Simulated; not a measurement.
# How the atoms sit in Cd₂SnO₄

Cd₂SnO₄, orthorhombic, space group Pbam (No. 55), a = 5.616 Å, b = 10.001 Å and c = 3.219 Å. Cell and atoms were relaxed with PBE with D3(BJ) dispersion.

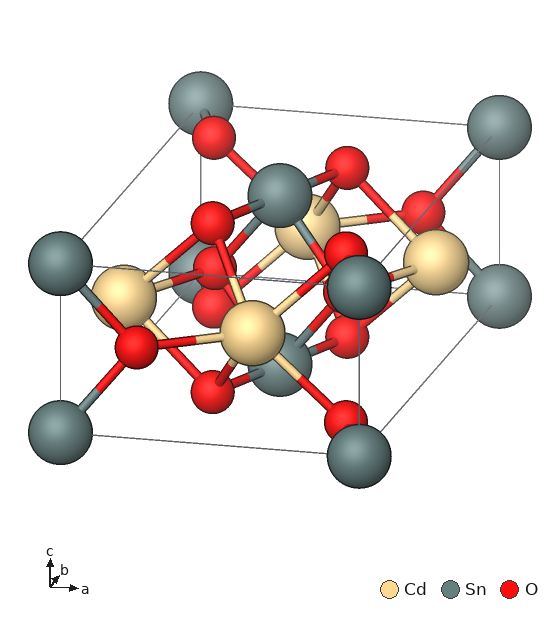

The picture shows more atoms than one cell owns: a corner is shared by eight cells, an edge by four and a face by two. That gives:

| element | place | drawn | share of each | atoms |
| --- | --- | --- | --- | --- |
| Cd | inside | 4 | 1 | 4 |
| Sn | at a corner | 8 | 1/8 | 1 |
| Sn | on a face | 2 | 1/2 | 1 |
| O | on a face | 8 | 1/2 | 4 |
| O | inside | 4 | 1 | 4 |

So the cell holds 4 Cd, 2 Sn and 8 O, which is two formula units of Cd₂SnO₄.

Its volume is 180.77 Å³ and the atoms in it weigh 815.07 u, so the density is 815.07 × 1.6605 / 180.77 = 7.49 g/cm³.

The run (cell relaxation, PBE+D3(BJ), Cd2SnO4, 14 atoms, k-mesh 4×4×8, cutoff 420 eV) took 2.7 min on 4 threads of Arm Neoverse V1, shared host.
